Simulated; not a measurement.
# Direct or indirect: CdHOF sheet (P3m1)

```
CELL_PARAMETERS angstrom
3.56650 0.00000 0.00000
1.78325 3.08868 0.00000
0.00000 0.00000 29.87577
ATOMIC_POSITIONS crystal
Cd 0.00000 0.00000 0.31338
F 0.33333 0.33333 0.27944
O 0.66667 0.66667 0.34938
H 0.66667 0.66667 0.38178
```

Method: PBE, independent particles, without spin-orbit coupling, line width 0.1 eV (Gaussian). The band structure gives a fundamental gap of 2.75 eV. The spectrum of vertical transitions near the edge:

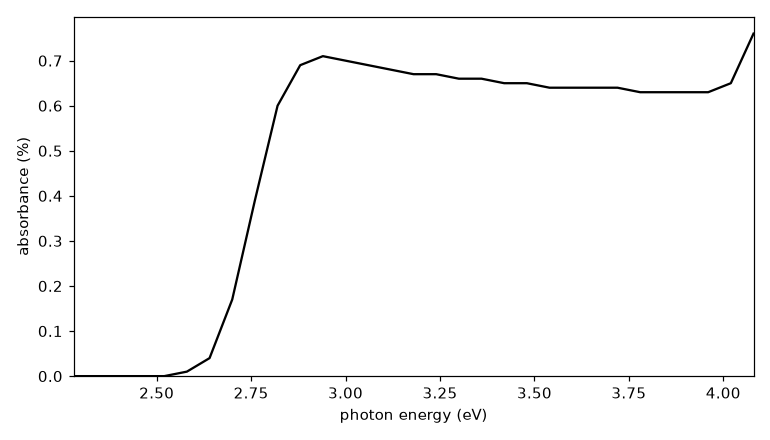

(1) Is the gap direct or indirect, and about where do vertical transitions set in?

## Answers

(1) Direct: the band path has its least direct gap at the fundamental one, 2.75 eV, and the curves rise from there. Lines are broadened by 0.1 eV, which spreads the edge.

Cells made by substitution are models, which may or may not match a known phase.

What the underlying runs cost (PBE, CdHOF, 4 atoms, k-mesh 9×9×1, cutoff 420 eV), all on 4 threads of Arm Neoverse V2, shared host:

| run | dense mesh | wall time |
| --- | --- | --- |
| cell relaxation | – | 19 s |
| SCF and bands | – | 6.8 s |
| SCF and optical response | 15×15×1 | 41 s |

[Logs are printed without paths, hosts, clocks, repeated set-up lines and the standing remarks that a program may print on its own settings, such as how far it seeks lower states.]
